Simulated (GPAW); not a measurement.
## Optical spectrum of BeSe, level by level

How far do the settings move the optical read-outs of BeSe? The cell comes from an older database entry, whose edges can differ from later determinations, mostly by under a per cent.

Calculated with GPAW 26.7.0; DFT, LDA, plane-wave PAW (GPAW data sets), scalar-relativistic, RPA, optical limit.

The database entry behind the starting cell differs from later determinations by our own check (about 1.3 % short), so it need not match the best structure at ambient conditions.

### 1. The starting structure

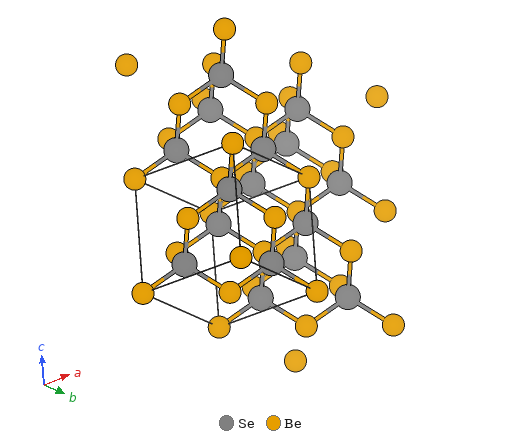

Start, viewed from a free direction; selenium grey, beryllium orange. 1×2×2 cells are drawn. This picture shows the conventional cell, with its axes. Bonds to atoms that aren't drawn are left out. Some periodic images of atoms are drawn too.

### 2. Ground state

First the ground state: is it a metal or has it a gap?

This step: DFT, LDA, plane-wave PAW (GPAW data sets), scalar-relativistic, ground state (GPAW 26.7.0).

Contents of gs.py:

```python
from ase import Atoms
from ase.dft.bandgap import bandgap
from gpaw import GPAW, PW, FermiDirac

atoms = Atoms(['Se', 'Be'],
              cell=[[0.000000000000, 2.535000000000, 2.535000000000],
                    [2.535000000000, 0.000000000000, 2.535000000000],
                    [2.535000000000, 2.535000000000, 0.000000000000]],
              scaled_positions=[[0.750000000000, 0.750000000000, 0.750000000000],
                                [0.000000000000, 0.000000000000, 0.000000000000]],
              pbc=[True, True, True])
atoms.calc = GPAW(mode=PW(400), xc='LDA', kpts={'size': (8, 8, 8), 'gamma': True},
                  occupations=FermiDirac(0.05), maxiter=150, txt='gs.txt')
print('energy (eV)', atoms.get_potential_energy())
print('Fermi level (eV)', atoms.calc.get_fermi_level())
print('valence electrons', atoms.calc.get_number_of_electrons())
print('gap (eV)', bandgap(atoms.calc, output=None)[0])
print('direct gap (eV)', bandgap(atoms.calc, direct=True, output=None)[0])
atoms.calc.write('gs.gpw')
```

Run with:

```bash
OMP_NUM_THREADS=1 python gs.py
```

Numbers of over 12 decimals in the logs are rounded to 6 here.

The program printed:

```text
__  _  _
 | _ |_)|_||  |
 |__||  | ||/\| - 26.7.0

Versions:
  Python: 3.12.14
  ASE:    3.29.0
  Numpy:  2.5.5
  Scipy:  1.18.1
  Libxc:  7.0.0

Input parameters:
  mode=PW(ecut=400.0),
  kpts=MonkhorstPack(size=(8, 8, 8), gamma=True),
  maxiter=150,
  occupations=Occupations(name='fermi-dirac', width=0.05, fixmagmom=False),
  xc=XC(name='LDA')

Diagonalizing LCAO Hamiltonian
Converting LCAO to pw mode

[...]
|          6 |        10.099 |     0.000 |
|          7 |        10.099 |     0.000 |

Gap: 2.384 eV
Transition (v -> c):
  (s=0, k=0, n=3, [0.00, 0.00, 0.00]) -> (s=0, k=24, n=4, [0.50, 0.50, 0.00])
Direct/indirect transitions are different
Direct gap: 4.496 eV
Transition at: (s=0, k=0, n=3, [0.00, 0.00, 0.00])

--- standard output ---
energy (eV) -9.980749
Fermi level (eV) 6.466074
valence electrons 8.0
gap (eV) 2.384261
direct gap (eV) 4.496197
[key lines of the parts left out:]
Converged in 9 steps
Free energy:      -9.980749
dipole moment: (-1.251572, -1.251572, -1.251572)  # |e|*Ang
```

Wall time 5.1 s (1 thread of Arm Neoverse V1, shared host); peak memory 0.12 GiB.

This step gave:

```
energy                 : -9.981 eV
Fermi energy           : 6.466 eV
gap on the k-mesh      : 2.384 eV
direct gap on the mesh : 4.496 eV
electrons              : 8
```

There is a gap, 2.38 eV on this mesh (points off the mesh can give less), so no carriers' term is needed.

### 3. Bands for the response

The response needs many more empty bands than the density does.

This step: DFT, LDA, plane-wave PAW (GPAW data sets), scalar-relativistic, bands at fixed density (GPAW 26.7.0).

Contents of nscf.py:

```python
from ase.dft.bandgap import bandgap
from gpaw import GPAW, FermiDirac

calc = GPAW('gs.gpw').fixed_density(kpts={'size': (16, 16, 16), 'gamma': True}, nbands=28, convergence={'bands': 22},
                                    occupations=FermiDirac(0.001), txt='nscf.txt')
print('gap (eV)', bandgap(calc, output=None)[0])
print('direct gap (eV)', bandgap(calc, direct=True, output=None)[0])
print('top band over the Fermi level (eV)', min(calc.get_eigenvalues(kpt=k)[21] for k in range(len(calc.get_ibz_k_points()))) - calc.get_fermi_level())
calc.write('full.gpw', mode='all')
```

Run with:

```bash
OMP_NUM_THREADS=1 python nscf.py
```

The program printed:

```text
Diagonalizing LCAO Hamiltonian
Converting LCAO to pw mode
convergence criteria:
- Maximum integral of absolute [eigenst]ate change: 4e-08 eV^2 / valence electron
maximum number of iterations: 150

SCF iterations
|iter     |      energy | eigst |  dens |
|iter:   1||             | +3.22 |       |
|iter:   2||             | +1.55 |       |
|iter:   3||             | -0.70 |       |
|iter:   4||             | -2.23 |       |
|iter:   5||             | -3.93 |       |
|iter:   6||             | -5.23 |       |
|iter:   7||             | -6.67 |       |
|iter:   8||             | -7.48c|       |
SCF steps: 8
  __  _  _
 | _ |_)|_||  |
 |__||  | ||/\| - 26.7.0

Versions:
  Python: 3.12.14
  ASE:    3.29.0
  Numpy:  2.5.5
  Scipy:  1.18.1
  Libxc:  7.0.0

Input parameters:
  mode=PW(ecut=400.0),
  convergence={'bands': 22},
  gpts=array([18, 18, 18]),
  kpts=MonkhorstPack(size=(16, 16, 16), gamma=True),
  maxiter=150,
  nbands=28,
  occupations=Occupations(name='fermi-dirac', width=0.001, fixmagmom=False),
  parallel={},
  xc=XC(name='LDA')

--- standard output ---
gap (eV) 2.384261
direct gap (eV) 4.496197
top band over the Fermi level (eV) 27.167416
```

Wall time 48 s (1 thread); peak memory 0.18 GiB.

### 4. Dielectric function, RPA

Transitions between filled and empty bands, summed over the zone, give the optical response, so mesh, band count and broadening shape it.

The induced potential is part of this response.

This step: DFT, LDA, plane-wave PAW (GPAW data sets), scalar-relativistic, RPA, optical limit (GPAW 26.7.0).

Contents of df.py:

```python
from gpaw.response.df import DielectricFunction

df = DielectricFunction('full.gpw', frequencies={'type': 'nonlinear', 'domega0': 0.03, 'omega2': 8},
                        ecut=50,
                        eta=0.1,
                        nbands=22,
                        txt='df.txt')
for direction in ['x']:
    df.get_dielectric_function(xc='RPA', direction=direction, filename=f'df_{direction}.csv')
```

Run with:

```bash
OMP_NUM_THREADS=1 python df.py
```

The program printed:

```text
Using integrator: PointIntegrator
NonLinearFrequencyDescriptor(from 0.000 to 49.084 eV, 463 points)
Nonperiodic BCs:  [False False False]
Using integrator: PointIntegrator
NonLinearFrequencyDescriptor(from 0.000 to 49.084 eV, 463 points)
Nonperiodic BCs:  [False False False]

Calculating chi0 body with:
    Ground state adapter containing:
    Number of spins: 1
    Number of kpoints: 4096
    Number of irreducible kpoints: 145
    Number of completely occupied states: 4
    Number of partially occupied states: 4

    Linear response parametrization:
    q_c: [0.0, 0.0, 0.0]
[...]
Calculating chi0 optical extensions with:
    Ground state adapter containing:
    Number of spins: 1
    Number of kpoints: 4096
    Number of irreducible kpoints: 145
    Number of completely occupied states: 4
    Number of partially occupied states: 4

    Linear response parametrization:
    Number of frequency points: 463
    Planewave cutoff: 50.0
    Number of bands: 22
    Number of planewaves: 27
    Broadening (eta): 0.1
Integrating chi0 head and wings.

Symmetries of q_c:
    Direct symmetries (Uq -> q): 24
    Indirect symmetries (TUq -> q): 24
In total 48 allowed symmetries.

145 groups of equivalent kpoints. 96.4599609375% reduction.

Integral kind: spectral function wings
```

Wall time 6.9 s (1 thread); peak memory 0.19 GiB.

Numbers from this step:

```
electronic dielectric constant ε∞, mean over x, y and z (by symmetry where fewer were run) : 5.794
main peak of Im epsilon, first axis                                                        : 6.256 eV
```

The Im ε, E ∥ x has structure finer than the step of the table below, so its rows give means over 2 eV, whole bins alone (the curve runs from 0 to 19.9 eV). Peaks (eV: height): 6.3: 18.1.

Values under the direct gap are tails of Lorentzian lines. Im ε, E ∥ x against photon energy; means over each step:

```csv
photon energy (eV),"Im ε, E ∥ x"
2,0.0569
4,0.834
6,12.0
8,7.23
10,2.96
12,1.70
14,1.04
16,0.633
18,0.483
```

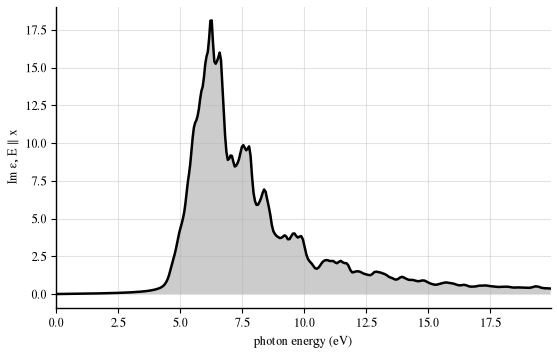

Im ε, E ∥ x against photon energy.

### 5. Long-range kernel, α = 0.35 with scissors of 1 eV

A model kernel that shifts strength to the edge, as excitons do.

This step: DFT, LDA, plane-wave PAW (GPAW data sets), scalar-relativistic, linear-response TDDFT with the long-range kernel, α = 0.35, optical limit (GPAW 26.7.0).

df.py, as its differences from that of step 4:

```diff
@@ -6,4 +6,5 @@
                         nbands=22,
+                        eshift=1,
                         txt='df.txt')
 for direction in ['x']:
-    df.get_dielectric_function(xc='RPA', direction=direction, filename=f'df_{direction}.csv')
+    df.get_dielectric_function(xc='LR0.35', direction=direction, filename=f'df_{direction}.csv')
```

Run with:

```bash
OMP_NUM_THREADS=1 python df.py
```

The program printed:

```text
Using integrator: PointIntegrator
NonLinearFrequencyDescriptor(from 0.000 to 49.084 eV, 463 points)
Nonperiodic BCs:  [False False False]
Using integrator: PointIntegrator
NonLinearFrequencyDescriptor(from 0.000 to 49.084 eV, 463 points)
Nonperiodic BCs:  [False False False]

Calculating chi0 body with:
    Ground state adapter containing:
    Number of spins: 1
    Number of kpoints: 4096
    Number of irreducible kpoints: 145
    Number of completely occupied states: 4
    Number of partially occupied states: 4

    Linear response parametrization:
    q_c: [0.0, 0.0, 0.0]
[...]
Calculating chi0 optical extensions with:
    Ground state adapter containing:
    Number of spins: 1
    Number of kpoints: 4096
    Number of irreducible kpoints: 145
    Number of completely occupied states: 4
    Number of partially occupied states: 4

    Linear response parametrization:
    Number of frequency points: 463
    Planewave cutoff: 50.0
    Number of bands: 22
    Number of planewaves: 27
    Broadening (eta): 0.1
Integrating chi0 head and wings.

Symmetries of q_c:
    Direct symmetries (Uq -> q): 24
    Indirect symmetries (TUq -> q): 24
In total 48 allowed symmetries.

145 groups of equivalent kpoints. 96.4599609375% reduction.

Integral kind: spectral function wings
```

Wall time 7 s (1 thread); peak memory 0.19 GiB.

Numbers from this step:

| Quantity | Value |
| --- | --- |
| electronic dielectric constant ε∞, mean over x, y and z (by symmetry where fewer were run) | 5.796 |
| main peak of Im epsilon, first axis | 6.537 eV |

The runs together. Im ε against photon energy; read off at these points:

```csv
photon energy (eV),base run,"long-range kernel, α = 0.35 with scissors of 1 eV"
0.0,0,0
1.0,0.0221,0.0183
2.0,0.0525,0.0418
3.0,0.110,0.0805
4.0,0.298,0.166
5.0,4.23,0.491
6.0,14.9,9.27
6.3,17.6,16.1
6.5,15.4,20.4
7.0,9.02,20.1
8.0,6.39,7.61
9.0,3.73,4.86
10.0,3.29,3.07
11.0,2.21,2.64
12.0,1.45,1.95
13.0,1.45,1.28
14.0,1.11,1.32
15.0,0.771,1.01
16.0,0.696,0.711
17.0,0.534,0.651
18.0,0.482,0.510
19.0,0.412,0.463
```

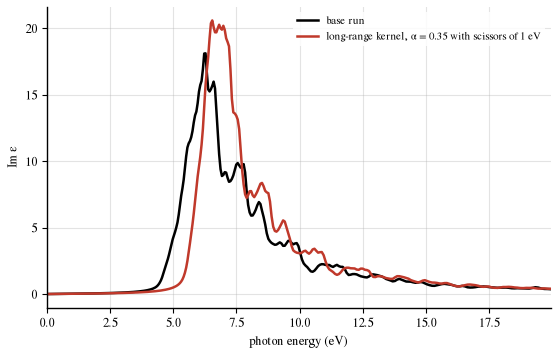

Im ε against photon energy.

ε∞ hardly moves (5.794 to 5.796) and the main peak goes from 6.26 to 6.54 eV, at about the same cost with the bands' step included (this step alone took 7 s, against 6.9 s). Kernel and scissors change together here, so their effects are mixed.

### 6. One more variant

In this try the input is made faulty on purpose, to show what that does.

This step: DFT, LDA, plane-wave PAW (GPAW data sets), scalar-relativistic, RPA, optical limit (GPAW 26.7.0).

Contents of df.py:

```python
from gpaw.response.df import DielectricFunction

df = DielectricFunction('full.gpw', frequencies={'type': 'nonlinear', 'domega0': 0.03, 'omega2': 8},
                        ecut=50,
                        eta=0.1,
                        nbands=82,
                        txt='df.txt')
for direction in ['x']:
    df.get_dielectric_function(xc='RPA', direction=direction, filename=f'df_{direction}.csv')
```

Run with:

```bash
OMP_NUM_THREADS=1 python df.py
```

The program printed:

```text

--- standard output ---
[traceback left out]
AssertionError: (82, 28)
```

Run time: 1.4 s. Hardware: 1 thread; peak memory 0.12 GiB.

The run ended with an error.

The fault put into the input: more bands than the ground-state file holds.

The base run's input doesn't have this fault.

### 7. Scissors of 2 eV

The gap is opened by hand; the transitions move up and the static response falls.

df.py, as its differences from that of step 6:

```diff
@@ -5,3 +5,4 @@
                         eta=0.1,
-                        nbands=82,
+                        nbands=22,
+                        eshift=2,
                         txt='df.txt')
```

Run with:

```bash
OMP_NUM_THREADS=1 python df.py
```

The program printed:

```text
Using integrator: PointIntegrator
NonLinearFrequencyDescriptor(from 0.000 to 49.084 eV, 463 points)
Nonperiodic BCs:  [False False False]
Using integrator: PointIntegrator
NonLinearFrequencyDescriptor(from 0.000 to 49.084 eV, 463 points)
Nonperiodic BCs:  [False False False]

Calculating chi0 body with:
    Ground state adapter containing:
    Number of spins: 1
    Number of kpoints: 4096
    Number of irreducible kpoints: 145
    Number of completely occupied states: 4
    Number of partially occupied states: 4

    Linear response parametrization:
    q_c: [0.0, 0.0, 0.0]
[...]
Calculating chi0 optical extensions with:
    Ground state adapter containing:
    Number of spins: 1
    Number of kpoints: 4096
    Number of irreducible kpoints: 145
    Number of completely occupied states: 4
    Number of partially occupied states: 4

    Linear response parametrization:
    Number of frequency points: 463
    Planewave cutoff: 50.0
    Number of bands: 22
    Number of planewaves: 27
    Broadening (eta): 0.1
Integrating chi0 head and wings.

Symmetries of q_c:
    Direct symmetries (Uq -> q): 24
    Indirect symmetries (TUq -> q): 24
In total 48 allowed symmetries.

145 groups of equivalent kpoints. 96.4599609375% reduction.

Integral kind: spectral function wings
```

Elapsed: 7.3 s, on 1 thread; peak memory 0.19 GiB.

Read-outs, printed or worked out from the files:

```
electronic dielectric constant ε∞, mean over x, y and z (by symmetry where fewer were run) : 4.774
main peak of Im epsilon, first axis                                                        : 8.258 eV
```

The Im ε has structure finer than the step of the table below, so its rows give means over 2 eV, whole bins alone (the curve runs from 0 to 19.9 eV). Peaks (eV: height): base run 6.3: 18.1; scissors of 2 eV 8.3: 18.3.

The runs together. Im ε against photon energy; means over each step:

```csv
photon energy (eV),base run,scissors of 2 eV
2,0.0569,0.0218
4,0.834,0.0682
6,12.0,0.845
8,7.23,12.0
10,2.96,7.32
12,1.70,3.02
14,1.04,1.74
16,0.633,1.07
18,0.483,0.651
```

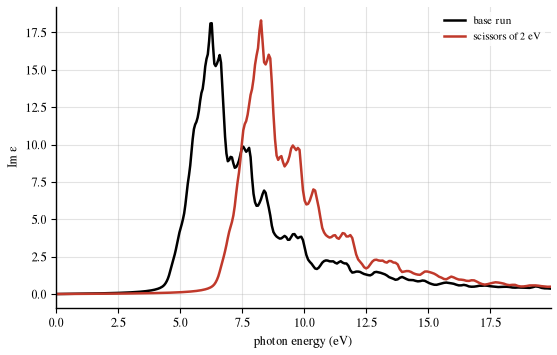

Im ε, plotted against photon energy.

ε∞ goes from 5.79 to 4.77 and the main peak goes from 6.26 to 8.26 eV, at about the same cost with the bands' step included (this step alone took 7.3 s, against 6.9 s).

### 8. Fewer bands

Against step 4, at the same geometry, the band count changes.

How many empty bands does the window need?

df.py, as its differences from that of step 7:

```diff
@@ -5,4 +5,3 @@
                         eta=0.1,
-                        nbands=22,
-                        eshift=2,
+                        nbands=10,
                         txt='df.txt')
```

Run with:

```bash
OMP_NUM_THREADS=1 python df.py
```

The program printed:

```text
Using integrator: PointIntegrator
NonLinearFrequencyDescriptor(from 0.000 to 29.679 eV, 391 points)
Nonperiodic BCs:  [False False False]
Using integrator: PointIntegrator
NonLinearFrequencyDescriptor(from 0.000 to 29.679 eV, 391 points)
Nonperiodic BCs:  [False False False]

Calculating chi0 body with:
    Ground state adapter containing:
    Number of spins: 1
    Number of kpoints: 4096
    Number of irreducible kpoints: 145
    Number of completely occupied states: 4
    Number of partially occupied states: 4

    Linear response parametrization:
    q_c: [0.0, 0.0, 0.0]
[...]
Calculating chi0 optical extensions with:
    Ground state adapter containing:
    Number of spins: 1
    Number of kpoints: 4096
    Number of irreducible kpoints: 145
    Number of completely occupied states: 4
    Number of partially occupied states: 4

    Linear response parametrization:
    Number of frequency points: 391
    Planewave cutoff: 50.0
    Number of bands: 10
    Number of planewaves: 27
    Broadening (eta): 0.1
Integrating chi0 head and wings.

Symmetries of q_c:
    Direct symmetries (Uq -> q): 24
    Indirect symmetries (TUq -> q): 24
In total 48 allowed symmetries.

145 groups of equivalent kpoints. 96.4599609375% reduction.

Integral kind: spectral function wings
```

Elapsed: 4.6 s, on 1 thread; peak memory 0.18 GiB.

Numbers from this step:

* electronic dielectric constant ε∞, mean over x, y and z (by symmetry where fewer were run): 5.749
* main peak of Im epsilon, first axis: 6.258 eV

The runs together. Im ε against photon energy; read off at these points:

```csv
photon energy (eV),base run,fewer bands
0.0,0,0
2.0,0.0525,0.0519
4.0,0.298,0.294
6.0,14.9,14.5
6.3,17.6,17.3
8.0,6.39,6.45
10.0,3.29,3.58
12.0,1.45,1.65
14.0,1.11,-
16.0,0.696,-
18.0,0.482,-
```

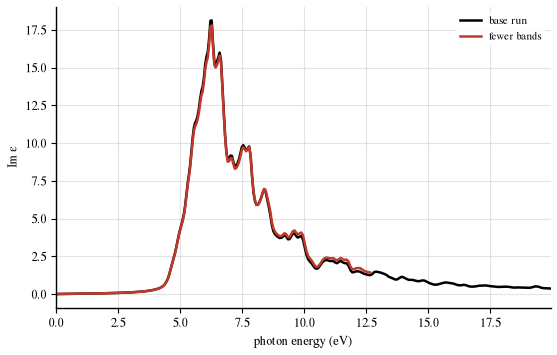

Im ε, plotted against photon energy.

ε∞ goes from 5.79 to 5.75 and the main peak stays at 6.26 eV, at about the same cost with the bands' step included (this step alone took 4.6 s, against 6.9 s).

### 9. Runs side by side

Missteps, static runs and runs along another axis are left out of this table.

Times include the step that made the bands; memory is that of the last step alone.

Times are for 1 thread of Arm Neoverse V1, shared host. Results by setting:

```csv
no.,run,"electronic dielectric constant ε∞, mean over x, y and z (by symmetry where fewer were run)","main peak of Im epsilon, first axis (eV)",time,memory (GiB)
1,"dielectric function, RPA",5.794,6.256,55 s,0.19
2,"long-range kernel, α = 0.35 with scissors of 1 eV",5.796,6.537,55 s,0.19
3,scissors of 2 eV,4.774,8.258,56 s,0.19
4,fewer bands,5.749,6.258,53 s,0.18
```

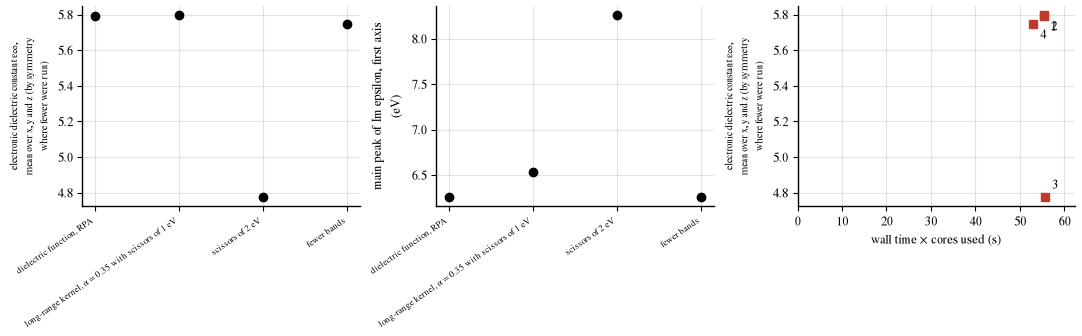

The series as plots; the last panel sets the first result against cost, with the runs numbered as in the table.

### 10. What came out

```yaml
electronic_dielectric_constant_eps_infinity_mean_over_x_y_and_z_by_symmetry_where_fewer_were_run_rpa: 5.79
main_peak_of_im_epsilon_first_axis: 6.26 eV
```

**Reading.** ε∞, missteps apart, moves most in “scissors of 2 eV” (-18 %). It changes by under 1 % in “fewer bands” and “long-range kernel, α = 0.35 with scissors of 1 eV”. On the mesh the gap is 2.38 eV and the least direct gap 4.50 eV, so on this mesh the band edges lie at different points. Across the runs of step 9 the electronic dielectric constant ε∞, mean over x, y and z (by symmetry where fewer were run) runs from 4.77 (scissors of 2 eV) to 5.80 (long-range kernel, α = 0.35 with scissors of 1 eV). In the base spectrum excitons and phonon-assisted transitions are missing; LDA gaps are as a rule too small, which pulls the onset down and ε∞ up. Long-range and bootstrap kernels model the attraction of electron and hole only roughly. The sum runs over mesh points, so small or evenly spaced maxima can still be ripples of the mesh.

[Machine, clock and banner lines and Python warnings are left out of the logs.]

[Logs are printed without paths, hosts, clocks, repeated set-up lines and the standing remarks that a program may print on its own settings, such as how far it seeks lower states.]

[Hosts, paths, dates, database ids (printed as entryN), source tags and the programs' standing remarks are cut or masked in the printed files.]
